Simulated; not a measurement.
# Lattice dynamics of RbBr (Fm-3m), part 2 of 3

Wanted: phonon frequencies of RbBr (Fm-3m) and what follows from them.

DFT LDA, scalar-relativistic, plane waves, PAW; PAW set soft_1.

So far. Step 3 (Tight relaxation): The forces vanish by symmetry and the pressure is -0.007 GPa, within the tolerances set. The cell now holds 37.07 Å³/atom. The relaxed cell has a = 6.669 Å (conventional setting).

The database entry behind the starting cell differs from later determinations by our own check (about 0.5 % short), so it need not match the best structure at ambient conditions.

**4. Modes at Γ**

The zone centre comes first: it holds the modes that light can see, as far as symmetry allows. The response to a homogeneous field gives the Born charges and the dielectric tensor.

File input.yaml:

```yaml
crystal:
  lattice:
    - [0.0, 3.3344048055, 3.3344048055]
    - [3.3344048055, 0.0, 3.3344048055]
    - [3.3344048055, 3.3344048055, 0.0]
  atoms:
    - { symbol: Rb, position: [0.0, 0.0, 0.0] }
    - { symbol: Br, position: [0.5, 0.5, 0.5] }
kpoints:
  mp_grid: { grid: [8, 8, 8] }
hamiltonian:
  xc: lda
  pseudopotentials: { kind: paw, paw: { folder: soft_1 }, xc_functional: pbe }
scf:
  occupations: { method: fixed }
output:
  eigenvalues: true
phonons:
  method: dfpt
  dielectric: true
  rigid_motions: translations
```

Launch:

```bash
$ dft run input.yaml --threads 4 --pin off --max-ram 10240MiB --backend cpu --events-out ev --progress --plain --runs-dir out
```

Numbers of over 12 decimals in the logs are rounded to 6 here.

The log of the run:

```text
[...]
Crystal: 2 atoms, lattice volume = 74.146 Å³
Basis set: ecut = 420 eV, 1459 PW (Γ), exchange–correlation on 64×64×64 points (8 copies of the dense FFT grid, shifted against one another)
Bands: 12, of which v1, the nominal top of the filled ones, is band 8 counted from 1 (7 counted from 0)
Symmetry: 48 space group operations
k-points: 59 of 512 (irreducible under 8 space group operations, time reversal used)
[...]
SCF iter   1: F=—  HF=-5868.740813 eV  |F-HF|=—  |Δ(HF+E_count)|=         —  Δρ=3.04e-2  dr2=1.36e0  ethr=3.10e-3  ⟨swp⟩=6.0  Hψ=4000  notcnv=0  defer=105
[...]
SCF iter   8: F=-5868.152155 eV  HF=-5868.152155 eV  |F-HF|=5.46e-12  |Δ(HF+E_count)|=  6.82e-11  Δρ=1.35e-7  dr2=9.09e-12  ethr=1.00e-12  ⟨swp⟩=9.3  Hψ=4975  notcnv=0
SCF 1 converged in 8 iterations: F = -5868.152155 eV  dr2 = 9.09e-12
[...]
DFPT response loops at Γ: preconditioner auto → none (the input reference at scf.mixing.eps_inf says where Resta's filter doesn't serve); β = 0.50; Broyden in place of MSR1
SCF converged after 8 iterations
Free energy (F): -5868.152155 eV
[...]
Internal energy: -5868.152155 eV  (E = F + TS)
E sigma→0 (E₀):  -5868.152155 eV
Fermi energy:    1.542964 eV
[...]
--- Band table (eV; the first three rows and the last of 59) ---
  k-point 0: bands = [... 4 lower, -6.7323, 1.5430, 1.5430, 1.5430, 5.6997, 8.5898, 8.5898, 8.5898]
  k-point 1: bands = [... 4 lower, -6.7223, 1.3069, 1.4697, 1.4697, 6.1323, 8.4801, 8.7934, 8.7934]
  k-point 2: bands = [... 4 lower, -6.6984, 0.8444, 1.3029, 1.3029, 7.1009, 8.4688, 9.3798, 9.3798]
  k-point 58: bands = [... 4 lower, -6.7042, 0.9296, 1.1598, 1.1598, 8.4010, 8.4010, 9.8549, 10.2523]
--- Phonons (Γ-DFPT): 2 representative perturbations + reference, on 59 of 512 k-points (Σ response iterations 6) ---
  k mesh reduced under 8 symmetry operations, with k and −k counted as one. Each operation leaves every solved perturbation unchanged. A smaller set is not considered because the run solves the response to a homogeneous field
  ASR residual: 4.911e-4 → 0.000e0 eV/Å²; symmetrization residual: 1.250e-5 eV/Å²
  ASR residual per site (eV/Å²): 4.91e-4 1.02e-5
  Γ frequencies (cm⁻¹): 0.00 0.00 0.00 99.23 99.23 99.23
  ε∞ (high-frequency dielectric tensor):
        2.729536    -0.000000    -0.000000
        0.000000     2.729536    -0.000000
       -0.000000     0.000000     2.729536
  ε⁰ (static dielectric tensor: ions relaxed, cell fixed):
        4.855871    -0.000000    -0.000000
        0.000000     4.855871    -0.000000
       -0.000000    -0.000000     4.855871
  ε⁰ − ε∞ (ionic part):
        2.126336    -0.000000    -0.000000
       -0.000000     2.126336    -0.000000
       -0.000000    -0.000000     2.126336
  softest optical mode at Γ: 99.23 cm⁻¹; the repairs (sum rule, projections) moved no ω² at Γ by more than (1.35 cm⁻¹)²
  Born effective charges Z* (e; rows j = field, columns β = displacement):
    site 0:
         1.14141   -0.00000   -0.00000
         0.00000    1.14141    0.00000
         0.00000   -0.00000    1.14141
    site 1:
        -1.14141    0.00000    0.00000
         0.00000   -1.14141   -0.00000
         0.00000    0.00000   -1.14141
  Z* charge neutrality: 5.996e-5 e pre-enforcement
  k-mesh period / interband length: 37.7 Å / 1.52 Å = 24.89 at k = (0.0000, 0.0000, 0.0000), direct gap 4.157 eV — 14 or more, which is no proof of convergence
  optical modes at Γ without the LO–TO term, one row a degenerate level:
      ω (cm⁻¹)  modes    IR ((D/Å)²/amu)
         99.23      3             2.1835
  optical modes at Γ + LO–TO along q̂ = [1.0000, 0.0000, 0.0000]:
      ω (cm⁻¹)  modes    IR ((D/Å)²/amu)
         99.23      2             1.4557
        132.35      1             0.7278
  optical modes at Γ + LO–TO along q̂ = [0.0000, 1.0000, 0.0000]:
      ω (cm⁻¹)  modes    IR ((D/Å)²/amu)
         99.23      2             1.4557
        132.35      1             0.7278
  optical modes at Γ + LO–TO along q̂ = [0.0000, 0.0000, 1.0000]:
      ω (cm⁻¹)  modes    IR ((D/Å)²/amu)
         99.23      2             1.4557
        132.35      1             0.7278
```

Elapsed: 7.3 s, on 4 threads of Arm Neoverse V1, shared host; peak memory 0.47 GiB; 26 s of CPU time.

Reading the cycles: dr2 is the Hartree energy of the density residual (eV), the measure of convergence; HF is the Harris–Foulkes estimate of the energy, which meets the free energy F at convergence.

Numbers from this step:

```
sum-rule residual before enforcement                    : 4.91e-4 eV/Å²
miss of the charge sum rule                             : 6.00e-5 e
point group                                             : m-3m
highest optical mode at the zone centre (no LO-TO term) : 99.23 cm⁻¹
lowest optical zone-centre mode                         : 99.23 cm⁻¹
mean high-frequency dielectric constant                 : 2.729
largest Born charge (third of the trace)                : 1.141 e
mean static dielectric constant                         : 4.856
top of the zone-centre spectrum with the field          : 132.3 cm⁻¹
```

Without the LO-TO term. Patterns of degenerate modes are one choice out of their space. The modes at Γ (shares of kinetic energy by element, %):

| mode | frequency (cm⁻¹) | symmetry | Rb % | Br % |
| --- | --- | --- | --- | --- |
| 1 | 0.0 | acoustic | 52 | 48 |
| 2 | 0.0 | acoustic | 52 | 48 |
| 3 | 0.0 | acoustic | 52 | 48 |
| 4 | 99.2 | T1u | 48 | 52 |
| 5 | 99.2 | T1u | 48 | 52 |
| 6 | 99.2 | T1u | 48 | 52 |

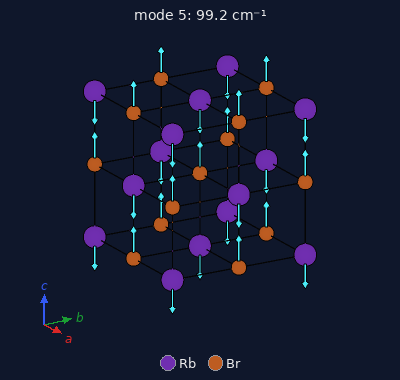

Displacement patterns of mode 5 at Γ; arrows are exaggerated. Some periodic images of atoms are drawn too.

Optical modes at the zone centre, without and with the macroscopic field of the longitudinal modes; each column is sorted by frequency, so a row need not hold one and the same mode. Modes with and without the field, by row:

| rank among optical modes | no field (cm⁻¹) | q along (1, 0, 0) (cm⁻¹) |
| --- | --- | --- |
| 1 | 99.2 | 99.2 |
| 2 | 99.2 | 99.2 |
| 3 | 99.2 | 132.3 |

Born charge (rows field, columns displacement) (e), principal values of the symmetric part by kind of site:

| atom | atoms with these values | low | middle | high | mean |
| --- | --- | --- | --- | --- | --- |
| Rb1 | 1 | 1.14 | 1.14 | 1.14 | 1.14 |
| Br2 | 1 | -1.14 | -1.14 | -1.14 | -1.14 |

In full for Rb1:

```
1.14 0.00 0.00
0.00 1.14 0.00
0.00 0.00 1.14
```

High-frequency dielectric tensor:

```
2.73 0.00 0.00
0.00 2.73 0.00
0.00 0.00 2.73
```

Static dielectric tensor (ions relaxed, fixed cell):

```
4.86 0.00 0.00
0.00 4.86 0.00
0.00 0.00 4.86
```

Transverse modes. Lines of the infrared spectrum (strongest = 100):

| position (cm⁻¹) | label | relative intensity |
| --- | --- | --- |
| 99 | T1u | 100 |

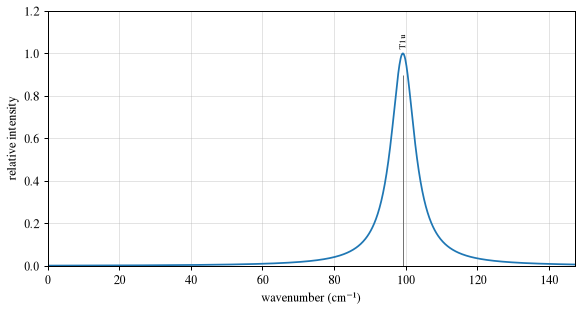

The infrared spectrum, broadened with Lorentzians of width 8 cm⁻¹; bars mark the lines.

Before it was imposed, the acoustic sum rule was missed by 4.9e-4 eV/Å² and the charge sum rule by 6.0e-5 e. Small misses are needed for a sound result but don't prove that mesh and cutoff are converged. The lowest optical mode is real, 99.2 cm⁻¹.

**5. The dispersion**

Stability and thermal properties need the whole zone. Linear response on a 4×4×4 q mesh gives force constants as far as a supercell of that size would, and the tensors from the zone-centre run are typed in so that the long-range dipole term is interpolated apart.

input.yaml, the sections that differ from step 4:

```yaml
phonons:
  method: dfpt
  qmesh: [4, 4, 4]
  temperatures: { t_max: 1000, t_step: 50 }
  qpath:
    path:
      - [[0.0, 0.0, 0.0], [0.5, 0.0, 0.5], [0.625, 0.25, 0.625]]
      - [[0.375, 0.375, 0.75], [0.0, 0.0, 0.0], [0.5, 0.5, 0.5], [0.5, 0.25, 0.75], [0.5, 0.0, 0.5]]
    npoints: 10
  non_analytic_term:
    high_frequency_dielectric_tensor: [[2.7295, 0.0, 0.0], [0.0, 2.7295, 0.0], [0.0, 0.0, 2.7295]]
    born_effective_charges:
      - { species: Rb, tensor: [[1.1414, 0.0, 0.0], [0.0, 1.1414, 0.0], [0.0, 0.0, 1.1414]] }
      - { species: Br, tensor: [[-1.1414, 0.0, 0.0], [0.0, -1.1414, 0.0], [0.0, 0.0, -1.1414]] }
    source: "zone-centre run at this cell"
# crystal, kpoints, hamiltonian, scf, output: as in step 4
```

The log of the run:

```text
[...]
Crystal: 2 atoms, lattice volume = 74.146 Å³
Basis set: ecut = 420 eV, 1459 PW (Γ), exchange–correlation on 64×64×64 points (8 copies of the dense FFT grid, shifted against one another)
Bands: 12, of which v1, the nominal top of the filled ones, is band 8 counted from 1 (7 counted from 0)
Symmetry: 48 space group operations
k-points: 29 of 512
[...]
SCF iter   1: F=—  HF=-5868.740826 eV  |F-HF|=—  |Δ(HF+E_count)|=         —  Δρ=3.04e-2  dr2=1.36e0  ethr=3.10e-3  ⟨swp⟩=6.0  Hψ=1963  notcnv=0  defer=50
[...]
SCF iter   9: F=-5868.152155 eV  HF=-5868.152155 eV  |F-HF|=0.00e0  |Δ(HF+E_count)|=  6.37e-12  Δρ=1.40e-8  dr2=1.14e-13  ethr=1.00e-12  ⟨swp⟩=8.1  Hψ=2169  notcnv=0
SCF 1 converged in 9 iterations: F = -5868.152155 eV  dr2 = 1.14e-13
[...]
NSCF: frozen V_eff on 29 k-points
[...]
DFPT response loops at q = (0, 0, 0) (fractional): preconditioner auto → none (the input reference at scf.mixing.eps_inf says where Resta's filter doesn't serve); β = 0.50; Broyden in place of MSR1
[...]
SCF converged after 9 iterations
Free energy (F): -5868.152155 eV
[...]
Internal energy: -5868.152155 eV  (E = F + TS)
E sigma→0 (E₀):  -5868.152155 eV
Fermi energy:    1.542963 eV
[...]
--- Band table (eV; the first three rows and the last of 29) ---
  k-point 0: bands = [... 4 lower, -6.7323, 1.5430, 1.5430, 1.5430, 5.6997, 8.5898, 8.5898, 8.5898]
  k-point 1: bands = [... 4 lower, -6.7223, 1.3069, 1.4697, 1.4697, 6.1323, 8.4801, 8.7934, 8.7934]
  k-point 2: bands = [... 4 lower, -6.6984, 0.8444, 1.3028, 1.3028, 7.1009, 8.4688, 9.3798, 9.3798]
  k-point 28: bands = [... 4 lower, -6.7042, 0.9296, 1.1598, 1.1598, 8.4010, 8.4010, 9.8549, 10.2523]
--- Phonons (Γ-DFPT): 2 representative perturbations + reference (Σ response iterations 6) ---
  ASR residual: 1.347e-5 → 0.000e0 eV/Å²; symmetrization residual: 1.277e-5 eV/Å²
  ASR residual per site (eV/Å²): 1.35e-5 6.75e-6
  Γ frequencies (cm⁻¹): 0.00 0.00 0.00 99.23 99.23 99.23
--- Phonons (arbitrary-q DFPT): 8 irreducible q on the 4×4×4 mesh ---
  q = [0.0000, 0.0000, 0.0000] (star 1, of the zone-centre solve; hermiticity 1.71e-5, symmetrization 1.78e-13): 0.00 0.00 0.00 99.23 99.23 99.23
  q = [0.0000, 0.0000, 0.2500] (star 8, 2 solved perturbations on 288 of 512 k-point pairs; hermiticity 1.09e-5, symmetrization 3.15e-8): 41.79 41.79 52.98 93.34 93.34 123.75
[...]
q = [0.0000, 0.2500, 0.2500] (star 6, 4 solved perturbations in 528 linear systems a pass and spin channel, the states on 164 of 512 k-point pairs; hermiticity 1.06e-5, symmetrization 4.28e-8): 22.04 22.04 76.84 100.62 100.62 102.49
[...]
sum rule: each row above includes the acoustic sum rule's correction from the zone centre's row sums; it moved no ω² by more than (0.21 cm⁻¹)²
  mesh force constants: q→R imaginary residual 5.42e-18; ASR residual 1.347e-5 → 0.000e0 eV/Å²; symmetrization residual 2.220e-15 eV/Å²
  interpolated dispersion: 63 rows × 6 modes
  density of states and harmonic sums: on the 16×16×16 q-mesh, interpolated from the force constants of a 4×4×4 supercell (with the dipole–dipole term of supplied tensors)
  largest difference from the sums on the solved wave vectors: F 1.46e-2 eV, S 1.86e-5 and C_V 3.97e-6 eV/K
  zero-point energy: 0.028384 eV/cell   skipped modes (ω ≤ 0): 3   left out of the sums: 1.22e-4 of the cell's modes: C_V's classical limit lies that fraction below 3 k_B per atom; for a crystal, a wire or a layer, F and S can be off by more, and a phonons.interpolated_qmesh denser along its periods is the remedy for the sampling
```

Run time: 94 s. Hardware: 4 threads; peak memory 1.1 GiB.

Numbers from this step:

```
sum-rule residual before enforcement                    : 1.35e-5 eV/Å²
lowest frequency on the path                            : 0 cm⁻¹
highest frequency on the path or at a solved wavevector : 132.4 cm⁻¹
mean frequency                                          : 76.3 cm⁻¹
Debye temperature (second moment)                       : 150 K
logarithmic mean frequency                              : 70.9 cm⁻¹
lowest mode on the q mesh (acoustic modes at Γ apart)   : 22.04 cm⁻¹
zero-point energy per atom                              : 14.19 meV
heat capacity at 300 K                                  : 24.63 J/(mol atoms K)
vibrational entropy at 300 K                            : 52.00 J/(mol atoms K)
```

Frequencies (cm⁻¹) solved at each irreducible wavevector; negative means imaginary. Frequencies by wavevector, by row:

| q in reciprocal lattice units | star | mode 1 | mode 2 | mode 3 | mode 4 | mode 5 | mode 6 |
| --- | --- | --- | --- | --- | --- | --- | --- |
| 0 0 0 | 1 | 0 | 0 | 0 | 99.2 | 99.2 | 99.2 |
| 0 0 0.25 | 8 | 41.8 | 41.8 | 53 | 93.3 | 93.3 | 123.8 |
| 0 0 -0.5 | 4 | 71.8 | 71.8 | 76.8 | 76.8 | 92.9 | 100.6 |
| 0 0.25 0.25 | 6 | 22 | 22 | 76.8 | 100.6 | 100.6 | 102.5 |
| 0 0.25 -0.5 | 24 | 47.3 | 58 | 65.7 | 94.5 | 97.7 | 102.5 |
| 0 0.25 -0.25 | 12 | 36.9 | 71.7 | 76.7 | 82.9 | 99.4 | 102.1 |
| 0 -0.5 -0.5 | 3 | 30 | 30 | 56.7 | 101.8 | 101.8 | 104.8 |
| 0.25 -0.5 -0.25 | 6 | 46.2 | 46.2 | 79.3 | 81 | 103.4 | 103.4 |

Interpolated from a 4×4×4 q mesh, with the LO-TO term (at Γ the limit along the path; where Γ stands inside the path, tables give the limit on arrival). Phonon branches along the path, in cm⁻¹:

| point | branch 1 | branch 2 | branch 3 | branch 4 | branch 5 | branch 6 |
| --- | --- | --- | --- | --- | --- | --- |
| Γ | 0 | 0 | 0 | 99 | 99 | 132 |
| X | 30 | 30 | 57 | 102 | 102 | 105 |
| U | 48 | 52 | 61 | 95 | 100 | 104 |
| jump to K | 48 | 52 | 61 | 95 | 100 | 104 |
| Γ | 0 | 0 | 0 | 99 | 99 | 132 |
| L | 72 | 72 | 77 | 77 | 93 | 101 |
| W | 46 | 46 | 79 | 81 | 103 | 103 |
| X | 30 | 30 | 57 | 102 | 102 | 105 |

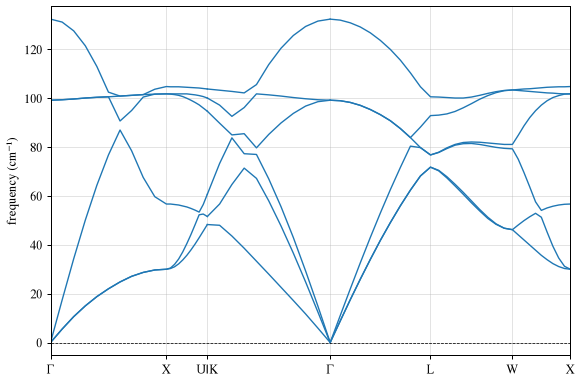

Phonon branches along the path.

The phonon density of states has structure finer than the step of the table below, so its rows give means over 10 cm⁻¹, whole bins alone (the curve runs from 1 to 133 cm⁻¹). Peaks (cm⁻¹: height): 77.0: 0.0842, 103.0: 0.254.

Tetrahedra on a 16×16×16 mesh, mean over bins of 2 cm-1. Interpolated from a 4×4×4 q mesh. The phonon density of states by wavenumber; means over each step:

| wavenumber (cm⁻¹) | phonon density of states (1/cm⁻¹/cell) |
| --- | --- |
| 10 | 0.00183 |
| 20 | 0.00986 |
| 30 | 0.0314 |
| 40 | 0.0479 |
| 50 | 0.0579 |
| 60 | 0.0581 |
| 70 | 0.0499 |
| 80 | 0.0620 |
| 90 | 0.0841 |
| 100 | 0.160 |
| 110 | 0.0231 |
| 120 | 0.0106 |

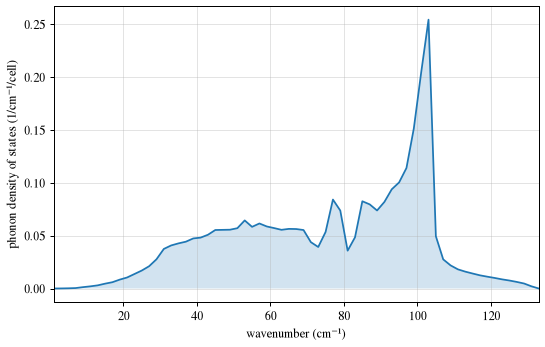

Phonon density of states against wavenumber.

The partial phonon density of states has structure finer than the step of the table below, so its rows give means over 10 cm⁻¹, whole bins alone (the curve runs from -10 to 146 cm⁻¹). Peaks (cm⁻¹: height): Br 101.6: 0.0928; Rb 101.6: 0.109.

Phonopy on the run's constants, 15x15x15 mesh, Gaussian sigma 2.0 cm-1. Interpolated from a 4×4×4 q mesh. Table of partial phonon density of states by wavenumber; means over each step; values in 1/cm⁻¹/cell:

| wavenumber (cm⁻¹) | Br | Rb |
| --- | --- | --- |
| 0 | 6.7e-5 | 7.1e-5 |
| 10 | 0.00110 | 0.00117 |
| 20 | 0.00508 | 0.00533 |
| 30 | 0.0156 | 0.0160 |
| 40 | 0.0233 | 0.0238 |
| 50 | 0.0281 | 0.0292 |
| 60 | 0.0267 | 0.0309 |
| 70 | 0.0238 | 0.0281 |
| 80 | 0.0376 | 0.0257 |
| 90 | 0.0457 | 0.0359 |
| 100 | 0.0722 | 0.0796 |
| 110 | 0.0136 | 0.0166 |
| 120 | 0.00519 | 0.00550 |
| 130 | 0.00188 | 0.00183 |
| 140 | 9.7e-6 | 9.7e-6 |

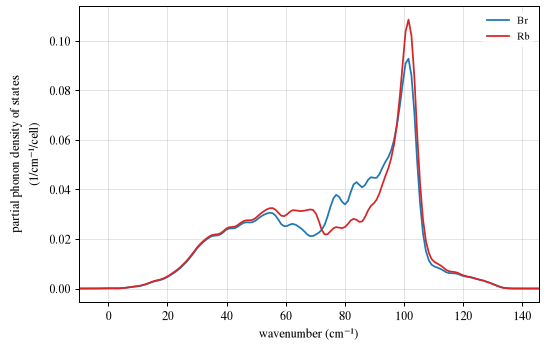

Partial phonon density of states, plotted against wavenumber.

Second derivatives of the energy by pair, one row for each kind of neighbour of each atom listed. Each entry sums the pair over the periodic images of the supercell that the q mesh stands for, and in a polar crystal it holds the long-range dipole part too. Force constants by pair, by row:

| atom | neighbour | distance (Å) | third of the trace (eV/Å²) | along the pair's line (eV/Å²) |
| --- | --- | --- | --- | --- |
| Rb1 | itself | 0 | 2.032 | – |
| Rb1 | Br | 3.334 | -0.3022 | -0.7105 |
| Rb1 | Rb | 4.716 | -0.0128 | -0.1841 |
| Rb1 | Br | 5.775 | 4.00e-4 | 0.0639 |
| Rb1 | Rb | 6.669 | -0.0222 | -0.0814 |
| Rb1 | Br | 7.456 | 0.0065 | 0.0412 |
| Br2 | itself | 0 | 1.897 | – |
| Br2 | Rb | 3.334 | -0.3022 | -0.7105 |
| Br2 | Br | 4.716 | -9.00e-4 | -0.1061 |
| Br2 | Rb | 5.775 | 4.00e-4 | 0.0639 |
| Br2 | Br | 6.669 | -0.0246 | -0.0923 |
| Br2 | Rb | 7.456 | 0.0065 | 0.0412 |

Harmonic thermodynamic functions per atom, from the density of states. Interpolated from a 4×4×4 q mesh. Thermodynamic functions, by row:

| T (K) | F_vib (meV/atom) | S (J/mol-atom/K) | C_V (J/mol-atom/K) |
| --- | --- | --- | --- |
| 0 | 14.19 | 0 | 0 |
| 50 | 11.95 | 11.91 | 16.78 |
| 100 | 1.94 | 25.78 | 22.38 |
| 200 | -34.08 | 42.08 | 24.26 |
| 300 | -83.17 | 52 | 24.63 |
| 400 | -140.9 | 59.1 | 24.77 |
| 500 | -205.1 | 64.64 | 24.83 |
| 600 | -274.6 | 69.17 | 24.86 |
| 700 | -348.3 | 73 | 24.88 |
| 800 | -425.7 | 76.33 | 24.9 |
| 900 | -506.4 | 79.26 | 24.91 |
| 1000 | -589.9 | 81.88 | 24.91 |

Harmonic mean-square displacement, third of the trace. Interpolated from a 4×4×4 q mesh. Mean square displacements, by row:

| T (K) | Rb1 U_eq (Å²) | Br2 U_eq (Å²) |
| --- | --- | --- |
| 0 | 0.0031 | 0.00328 |
| 100 | 0.00951 | 0.00993 |
| 300 | 0.02729 | 0.02847 |
| 600 | 0.05434 | 0.05669 |

Symmetry leaves 8 wavevectors to solve. The lowest mode among them, the acoustic zeros apart, lies at q = (0, 0.25, 0.25) and is real, 22.0 cm⁻¹.

[end of part 2 of 3]

[Logs are printed without paths, hosts, clocks, repeated set-up lines and the standing remarks that a program may print on its own settings, such as how far it seeks lower states.]

[Hosts, paths, dates, database ids (printed as entryN), source tags and the programs' standing remarks are cut or masked in the printed files.]
